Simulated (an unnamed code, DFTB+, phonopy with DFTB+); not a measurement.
# SnS (F-43m): a ladder of cost for phonons

Aim: how near do cheap force models come to DFT for the phonons of SnS (F-43m)?

Calculated with the unnamed code; DFT PBEsol, scalar-relativistic, plane waves, PAW (first level).

## Step 1: Starting point

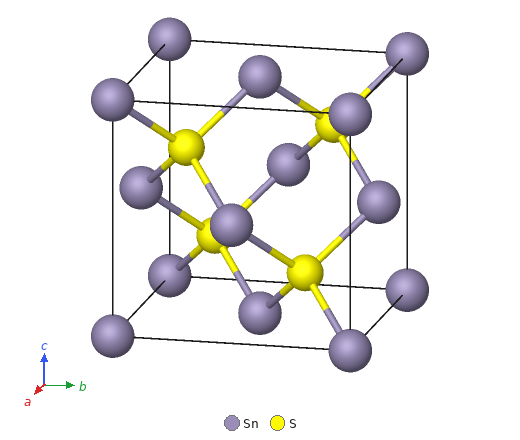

The cell as given, slightly off an axis (tin purple, sulfur yellow). This picture shows the conventional cell, with its axes. Bonds to atoms that aren't drawn are left out. Some periodic images of atoms are drawn too.

## Step 2: A probe with smearing

A cheap run with smearing and empty bands tells whether the crystal has a gap, which sets the smearing width and the k meshes later on.

The input, input.yaml:

```yaml
crystal:
  lattice:
    - [-3.265142, 0.0, 3.265142]
    - [0.0, 3.265142, 3.265142]
    - [-3.265142, 3.265142, 0.0]
  atoms:
    - { symbol: Sn, position: [0.0, 0.0, 0.0] }
    - { symbol: S, position: [0.75, 0.75, 0.75] }
kpoints:
  mp_grid: { grid: [6, 6, 6] }
hamiltonian:
  xc: pbesol
scf:
  occupations: { method: gaussian, width: 0.1 }
output:
  forces: true
  stress: true
  eigenvalues: true
```

On the command line:

```bash
> dft run input.yaml --threads 2 --pin off --max-ram 5120MiB --backend cpu --events-out ev --progress --plain --runs-dir out
```

Numbers of over 12 decimals in the logs are rounded to 6 here.

The log of the run:

```text
Engine: dft, x86_64-unknown-linux-gnu
Pseudopotentials: kind: paw
Pseudopotential: Sn, paw, valence charge 14, recommended cutoff 420 eV (normal), Sn.paw
Pseudopotential: S, paw, valence charge 6, recommended cutoff 420 eV (normal), S.paw
Functional definition: PBEsol
  exchange = pbesol_x
  correlation = pbesol_c
Crystal: 2 atoms, lattice volume = 69.620 Å³
Basis set: ecut = 420 eV, 1363 PW (Γ), exchange–correlation on 64×64×64 points (8 copies of the dense FFT grid, shifted against one another)
Bands: 14, of which v1, the nominal top of the filled ones, is band 10 counted from 1 (9 counted from 0)
Symmetry: 24 space group operations
Space group: F-43m (ITA 216), of the structure as read, at distance tolerance 4.1e-5 Å
k-points: 16 of 216 (time reversal used)
Non-local potential: Sn, projectors of the file, l = 0: 2, l = 1: 2, l = 2: 2, l = 3: 2
Non-local potential: S, projectors of the file, l = 0: 2, l = 1: 2, l = 2: 2
[...]
E_ewald      = -1321.284484
  E_core_change = 0.346789  (= ΣΔE_core)
  E_smearing   = -0.000735  (= −TS)
  E_closure    = 0.000000  (closes the sum)
  Σ components = -6834.874513   (vs F -6834.874513, Δ=0.00e0)
--- Forces (eV/Å), atoms counted from 1 ---
  atom   1  Sn    -0.00000000    -0.00000000     0.00000000
  atom   2  S      0.00000000     0.00000000    -0.00000000
  max |Σ_I F_I| component: 3.70e-17 eV/Å
--- Stress (GPa, compression-positive) ---
       -1.781880       0.000000       0.000000
       -0.000000      -1.781880       0.000000
        0.000000       0.000000      -1.781880
  P = ⅓ Tr σ = -1.7819 GPa (-17.819 kbar)
--- Band table (eV; the first three rows and the last of 16) ---
  k-point 0: bands = [... 6 lower, -0.3152, 2.3350, 2.3350, 2.3350, 6.4799, 6.4799, 6.4799, 9.9719]
  k-point 1: bands = [... 6 lower, -0.9461, 2.1964, 2.1964, 2.6313, 6.4266, 6.7247, 6.7247, 10.9336]
  k-point 2: bands = [... 6 lower, -1.9319, 1.9589, 1.9589, 2.7097, 7.0740, 7.0740, 7.1465, 11.3441]
  k-point 15: bands = [... 6 lower, -2.6122, 0.9483, 1.0063, 4.5702, 5.7495, 7.7806, 9.0076, 9.9974]
[key lines of the parts left out:]
SCF converged after 6 iterations
Free energy (F): -6834.874513 eV
Fermi energy:    4.712113 eV
```

The job ended after 0.75 s (2 threads of Intel Xeon Platinum 8488C (Sapphire Rapids), shared host; peak memory 0.37 GiB).

Worked out from the results:

| Property | Result |
| --- | --- |
| pressure | -1.782 GPa |
| volume per atom | 34.81 Å³ |
| gap on the k-mesh | 0.2370 eV |

A gap of 0.24 eV on this mesh is too small to trust, so smearing is kept; the start stands at -1.8 GPa.

## Step 3: Relaxation

Harmonic phonons need atoms free of forces, and the cell at zero pressure is wanted, so the reference level first brings cell and atoms to rest.

input.yaml, the sections that differ from step 2:

```yaml
kpoints:
  mp_grid: { grid: [8, 8, 8] }
scf:
  occupations: { method: gaussian, width: 0.01 }
relax:
  adjacent_minimum: "off"
  f_tol: 0.005
  max_steps: 80
  cell: { stress_tol: 0.05 }
# crystal, hamiltonian, output: as in step 2
```

The log of the run:

```text
[...]
Crystal: 2 atoms, lattice volume = 69.620 Å³
Basis set: ecut = 420 eV, 1363 PW (Γ), exchange–correlation on 64×64×64 points (8 copies of the dense FFT grid, shifted against one another)
Bands: 14, of which v1, the nominal top of the filled ones, is band 10 counted from 1 (9 counted from 0)
Symmetry: 24 space group operations
[...]
k-points: 29 of 512 (time reversal used)
[...]
SCF iter   1: F=—  HF=-6834.874717 eV  |F-HF|=—  |Δ(HF+E_count)|=         —  Δρ=1.89e-3  dr2=2.59e-3  ethr=1.77e-3  ⟨swp⟩=6.3  Hψ=2519  notcnv=0
[...]
SCF iter   6: F=-6834.874355 eV  HF=-6834.874355 eV  |F-HF|=1.92e-8  |Δ(HF+E_count)|=   2.86e-6  Δρ=7.02e-6  dr2=2.24e-8  ethr=5.00e-10  ⟨swp⟩=4.7  Hψ=2173  notcnv=0
SCF 1 converged in 6 iterations: F = -6834.874355 eV  dr2 = 2.24e-8
[...]
relax step   1: F+E_penalty+E_count = -6834.87435511 eV  Δ(F+E_penalty+E_count) = +0.000e0 eV  max|allowed force component| = 5.366e-16 eV/Å  Δτ_max = 0.0000 Å  P = -1.764 GPa  Ω = 69.620 Å³  (6 SCF iters, dr2 threshold 1.00e-7 eV, accepted)
[...]
relax step   2: F+E_penalty+E_count = -6834.89472169 eV  Δ(F+E_penalty+E_count) = -2.037e-2 eV  max|allowed force component| = 5.690e-16 eV/Å  Δτ_max = 0.0000 Å  P = +0.391 GPa  Ω = 65.319 Å³  energy of the carried Pulay correction = +4.718e-4 eV  (6 SCF iters, dr2 threshold 2.00e-7 eV, accepted)
[...]
relax step   4: F+E_penalty+E_count = -6834.89514890 eV  Δ(F+E_penalty+E_count) = +3.825e-4 eV  max|allowed force component| = 3.932e-16 eV/Å  Δτ_max = 0.0000 Å  P = -0.024 GPa  Ω = 66.060 Å³  stress off target by 2.44e-2 GPa  SCF on the basis re-selected at this cell (its energy is not comparable with the rows above)  (6 SCF iters)
basis re-selected at this cell: Δ(F+E_penalty+E_count) = +3.825e-4 eV, ΔP = -0.001 GPa vs the last step (what re-selecting the basis moved, of the pressure what is left beyond the Pulay correction that the steps carried, after the strain that the cell walked since its last selection, with what the two solves' SCF thresholds leave and, on support functions, any second-order correction that the steps lacked; it is no m [...]
SCF converged after 6 iterations
Free energy (F): -6834.895149 eV
[...]
Internal energy: -6834.895083 eV  (E = F + TS)
E sigma→0 (E₀):  -6834.895116 eV
Entropy (-TS):   -0.000066 eV (-0.033 meV/atom)
Fermi energy:    5.349552 eV
[...]
--- Stress (GPa, compression-positive) ---
       -0.024448       0.000000       0.000000
        0.000000      -0.024448      -0.000000
        0.000000      -0.000000      -0.024448
  P = ⅓ Tr σ = -0.0244 GPa (-0.244 kbar)
--- Band table (eV; the first three rows and the last of 29) ---
  k-point 0: bands = [... 6 lower, 0.3730, 2.7196, 2.7196, 2.7196, 7.0250, 7.0250, 7.0250, 10.6120]
  k-point 1: bands = [... 6 lower, -0.1029, 2.6307, 2.6307, 2.9932, 6.9470, 7.1835, 7.1835, 11.2624]
  k-point 2: bands = [... 6 lower, -0.9813, 2.4392, 2.4392, 3.2341, 7.2518, 7.4946, 7.4946, 11.9772]
  k-point 28: bands = [... 6 lower, -2.2288, 1.1608, 1.2408, 5.3496, 7.2757, 7.2828, 9.5945, 10.5527]
--- Relaxed structure (3 steps of the walk, 3 accepted, 1 SCFs on fresh bases) ---
  F+E_penalty+E_count = -6834.89514890 eV   max|allowed force component| = 3.932e-16 eV/Å   (the final SCF, on the basis selected at the relaxed cell)
  cell:  # Å, volume = 66.0600 Å³
    - [-3.208506, 0, 3.208506]
    - [0, 3.208506, 3.208506]
    - [-3.208506, 3.208506, 0]
  atoms:
    - { symbol: Sn, position: [0, 0, 0] }
    - { symbol: S, position: [0.750000, 0.750000, 0.750000] }
```

It took 7 s on 2 threads; peak memory 0.44 GiB.

Step by step:

```csv
step,energy less that of the first step (eV),largest force component (eV/Å),pressure (GPa),volume (Å³)
1,0.0000,0.0000,-1.76,69.62
2,-0.0204,0.0000,0.39,65.32
3,-0.0212,0.0000,-0.02,66.06
4*,-0.0208,0.0000,-0.02,66.06
```

Relaxation steps marked * repeat the geometry before them on a plane-wave basis chosen anew for their cell, so energy and pressure can jump there.

The run keeps the 24 symmetry operations that it works with, so distortions that break them were not tested.

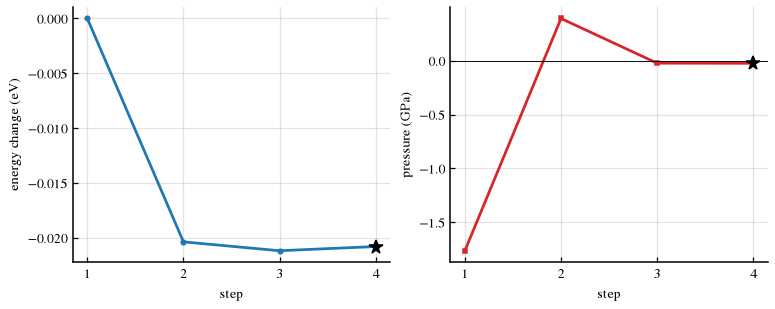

Energy and pressure along the relaxation. Stars mark steps on a basis chosen anew.

```csv
"conventional cell, symmetrised",before,after,change
a (Å),6.530,6.417,-1.7 %
b (Å),6.530,6.417,-1.7 %
c (Å),6.530,6.417,-1.7 %
volume (Å³/atom),34.81,33.03,-5.1 %
```

The relaxed structure:

```xyz
2
Lattice="-3.2085 0.0000 3.2085 0.0000 3.2085 3.2085 -3.2085 3.2085 0.0000" Properties=species:S:1:pos:R:3 pbc="T T T"
Sn    0.0000    0.0000    0.0000
S    -4.8128    4.8128    4.8128
```

Numbers from this step:

* pressure: -0.02445 GPa
* volume per atom: 33.03 Å³
* gap on the k-mesh: 0 eV

## Step 4: Relaxing the cell and atoms

The relaxed cell has no gap, so the search is taken up again with smearing on a denser mesh.

The input, input.yaml:

```yaml
crystal:
  lattice:
    - [-3.2085059308, 0.0, 3.2085059308]
    - [0.0, 3.2085059308, 3.2085059308]
    - [-3.2085059308, 3.2085059308, 0.0]
  atoms:
    - { symbol: Sn, position: [0.0, 0.0, 0.0] }
    - { symbol: S, position: [0.75, 0.75, 0.75] }
kpoints:
  mp_grid: { grid: [10, 10, 10] }
hamiltonian:
  xc: pbesol
scf:
  occupations: { method: gaussian, width: 0.1 }
output:
  forces: true
  stress: true
  eigenvalues: true
  write_density: true
  write_potential: true
  elf: true
  volumetric_format: npy
relax:
  adjacent_minimum: "off"
  f_tol: 0.005
  max_steps: 80
  cell: { stress_tol: 0.05 }
```

The log of the run:

```text
[...]
Crystal: 2 atoms, lattice volume = 66.060 Å³
Basis set: ecut = 420 eV, 1243 PW (Γ), exchange–correlation on 64×64×64 points (8 copies of the dense FFT grid, shifted against one another)
Bands: 14, of which v1, the nominal top of the filled ones, is band 10 counted from 1 (9 counted from 0)
Symmetry: 24 space group operations
[...]
k-points: 47 of 1000 (time reversal used)
[...]
SCF iter   1: F=—  HF=-6834.896216 eV  |F-HF|=—  |Δ(HF+E_count)|=         —  Δρ=2.35e-3  dr2=4.66e-3  ethr=1.77e-3  ⟨swp⟩=5.9  Hψ=3856  notcnv=0
[...]
SCF iter   6: F=-6834.895011 eV  HF=-6834.895011 eV  |F-HF|=3.95e-9  |Δ(HF+E_count)|=   1.61e-6  Δρ=6.94e-6  dr2=2.34e-8  ethr=5.00e-10  ⟨swp⟩=8.4  Hψ=5208  notcnv=0
SCF 1 converged in 6 iterations: F = -6834.895011 eV  dr2 = 2.34e-8
[...]
relax step   1: F+E_penalty+E_count = -6834.89501127 eV  Δ(F+E_penalty+E_count) = +0.000e0 eV  max|allowed force component| = 3.886e-16 eV/Å  Δτ_max = 0.0000 Å  P = +0.001 GPa  Ω = 66.060 Å³  (6 SCF iters, dr2 threshold 1.00e-7 eV, accepted)
[...]
eigensolver tolerance schedule: the retry pair's looser diagonalisation over-reported the residual by 3371.10 of it (diagonalisation noise at 0.71 of the residual, at the tolerance the schedule requests for it); recorded, not acted on — ethr = c·dr2/N_el stays at c = 1.0e-1
[...]
SCF 2 converged in 6 iterations: F = -6834.895011 eV  dr2 = 2.04e-12
relax step   2: F+E_penalty+E_count = -6834.89501129 eV  Δ(F+E_penalty+E_count) = -1.189e-8 eV  max|allowed force component| = 3.701e-16 eV/Å  Δτ_max = 0.0000 Å  P = +0.001 GPa  Ω = 66.060 Å³  stress off target by 1.33e-3 GPa  SCF on the basis re-selected at this cell (its energy is not comparable with the rows above)  (6 SCF iters)
basis re-selected at this cell: Δ(F+E_penalty+E_count) = -1.189e-8 eV, ΔP = -0.000 GPa vs the last step (what re-selecting the basis moved, of the pressure what is left beyond the Pulay correction that the steps carried, after the strain that the cell walked since its last selection, with what the two solves' SCF thresholds leave and, on support functions, any second-order correction that the steps lacked; it is no m [...]
SCF converged after 6 iterations
Free energy (F): -6834.895011 eV
[...]
Internal energy: -6834.893618 eV  (E = F + TS)
E sigma→0 (E₀):  -6834.894315 eV
Entropy (-TS):   -0.001393 eV (-0.697 meV/atom)
Fermi energy:    5.319585 eV
[...]
--- Stress (GPa, compression-positive) ---
        0.001326       0.000000       0.000000
       -0.000000       0.001326       0.000000
        0.000000       0.000000       0.001326
  P = ⅓ Tr σ = 0.0013 GPa (0.013 kbar)
--- Band table (eV; the first three rows and the last of 47) ---
  k-point 0: bands = [... 6 lower, 0.3742, 2.7219, 2.7219, 2.7219, 7.0257, 7.0257, 7.0257, 10.6134]
  k-point 1: bands = [... 6 lower, 0.0511, 2.6632, 2.6632, 2.9176, 6.9573, 7.1309, 7.1309, 11.0569]
  k-point 2: bands = [... 6 lower, -0.6238, 2.5216, 2.5216, 3.1808, 7.0504, 7.3728, 7.3728, 11.8337]
  k-point 46: bands = [... 6 lower, -2.2328, 1.1906, 1.2634, 5.2862, 6.6413, 7.9657, 9.6373, 10.5632]
--- Relaxed structure (1 steps of the walk, 1 accepted, 1 SCFs on fresh bases) ---
[...]
cell:  # Å, volume = 66.0600 Å³
    - [-3.2085059308, 0.0, 3.2085059308]
    - [0.0, 3.2085059308, 3.2085059308]
    - [-3.2085059308, 3.2085059308, 0.0]
  atoms:
    - { symbol: Sn, position: [0.0, 0.0, 0.0] }
    - { symbol: S, position: [0.750000, 0.750000, 0.750000] }
```

Run time: 3.9 s. Hardware: 2 threads; peak memory 0.45 GiB.

Little changed from the start: no atom moved by 0.005 Å and no cell edge by 0.1 %.

Numbers from this step:

```
pressure : 0.001326 GPa
```

## Step 5: Tight relaxation

Linear response wants forces and stress near zero, so the relaxation is tightened. Mesh or smearing change with it, which can move the cell a little.

input.yaml, the sections that differ from step 4:

```yaml
kpoints:
  mp_grid: { grid: [12, 12, 12] }
scf:
  occupations: { method: methfessel_paxton, width: 0.15 }
relax:
  adjacent_minimum: "off"
  f_tol: 0.001
  max_steps: 60
  cell: { stress_tol: 0.01 }
# crystal, hamiltonian, output: as in step 4
```

The log of the run:

```text
[...]
Crystal: 2 atoms, lattice volume = 66.060 Å³
Basis set: ecut = 420 eV, 1243 PW (Γ), exchange–correlation on 64×64×64 points (8 copies of the dense FFT grid, shifted against one another)
Bands: 14, of which v1, the nominal top of the filled ones, is band 10 counted from 1 (9 counted from 0)
Symmetry: 24 space group operations
[...]
k-points: 72 of 1728 (time reversal used)
[...]
SCF iter   1: F=—  HF=-6834.895011 eV  |F-HF|=—  |Δ(HF+E_count)|=         —  Δρ=2.29e-3  dr2=4.19e-3  ethr=1.77e-3  ⟨swp⟩=5.5  Hψ=5713  notcnv=0
[...]
SCF iter   7: F=-6834.893957 eV  HF=-6834.893957 eV  |F-HF|=2.06e-8  |Δ(HF+E_count)|=   2.05e-7  S|Δr|=    0.00e0  Δρ=4.29e-6  dr2=1.36e-8  ethr=5.00e-10  ⟨swp⟩=10.9  Hψ=7624  notcnv=0
SCF 1 converged in 7 iterations: F = -6834.893957 eV  dr2 = 1.36e-8
[...]
relax step   1: F+E_penalty+E_count = -6834.89395670 eV  Δ(F+E_penalty+E_count) = +0.000e0 eV  max|allowed force component| = 3.053e-16 eV/Å  Δτ_max = 0.0000 Å  P = +0.036 GPa  Ω = 66.060 Å³  (7 SCF iters, dr2 threshold 1.00e-7 eV, accepted)
[...]
relax step   2: F+E_penalty+E_count = -6834.89395319 eV  Δ(F+E_penalty+E_count) = +3.508e-6 eV  max|allowed force component| = 5.551e-16 eV/Å  Δτ_max = 0.0000 Å  P = -0.011 GPa  Ω = 66.144 Å³  energy of the carried Pulay correction = -1.020e-5 eV  (5 SCF iters, dr2 threshold 3.29e-9 eV, accepted)
[...]
relax step   4: F+E_penalty+E_count = -6834.89396258 eV  Δ(F+E_penalty+E_count) = -6.387e-6 eV  max|allowed force component| = 5.921e-16 eV/Å  Δτ_max = 0.0000 Å  P = +0.000 GPa  Ω = 66.125 Å³  stress off target by 7.29e-6 GPa  SCF on the basis re-selected at this cell (its energy is not comparable with the rows above)  (7 SCF iters)
[...]
SCF converged after 7 iterations
Stability not checked: this state was not tested for a lower state beside it, because cold or Methfessel-Paxton smearing, or corrected tetrahedra, fill the levels in a way that the test cannot read (fill_not_monotonic; see scf.lower_state_search)
Free energy (F): -6834.893963 eV
[...]
Internal energy: -6834.894821 eV  (E = F + TS)
E sigma→0 (E₀):  -6834.894177 eV
Entropy (-TS):   0.000858 eV (0.429 meV/atom)
Fermi energy:    5.300598 eV
[...]
--- Stress (GPa, compression-positive) ---
        0.000007       0.000000       0.000000
        0.000000       0.000007      -0.000000
        0.000000      -0.000000       0.000007
  P = ⅓ Tr σ = 0.0000 GPa (0.000 kbar)
--- Band table (eV; the first three rows and the last of 72) ---
  k-point 0: bands = [... 6 lower, 0.3628, 2.7182, 2.7182, 2.7182, 7.0163, 7.0163, 7.0163, 10.6033]
  k-point 1: bands = [... 6 lower, 0.1313, 2.6768, 2.6768, 2.8622, 6.9611, 7.0907, 7.0907, 10.9217]
  k-point 2: bands = [... 6 lower, -0.3936, 2.5702, 2.5702, 3.1055, 6.9674, 7.2768, 7.2768, 11.6024]
  k-point 71: bands = [... 6 lower, -2.2337, 1.1600, 1.2400, 5.3429, 7.2711, 7.2724, 9.5844, 10.5445]
--- Relaxed structure (3 steps of the walk, 3 accepted, 1 SCFs on fresh bases) ---
[...]
cell:  # Å, volume = 66.1249 Å³
    - [-3.209556, 0, 3.209556]
    - [0, 3.209556, 3.209556]
    - [-3.209556, 3.209556, 0]
  atoms:
    - { symbol: Sn, position: [0, 0, 0] }
    - { symbol: S, position: [0.750000, 0.750000, 0.750000] }
```

The job ended after 16 s (2 threads; peak memory 0.48 GiB; 32 s of CPU time).

Little changed from the start: no atom moved by 0.005 Å and no cell edge by 0.1 %.

Numbers from this step:

```yaml
pressure: 7.29e-6 GPa
volume_per_atom: 33.06 Å³
```

The pressure is down to 7.3e-6 GPa, small enough for phonons.

[end of part 1 of 3]

[Host names and launcher messages were left out of these logs when they were recorded.]

[Logs are printed without paths, hosts, clocks, repeated set-up lines and the standing remarks that a program may print on its own settings, such as how far it seeks lower states.]

[Hosts, paths, dates, database ids (printed as entryN), source tags and the programs' standing remarks are cut or masked in the printed files.]
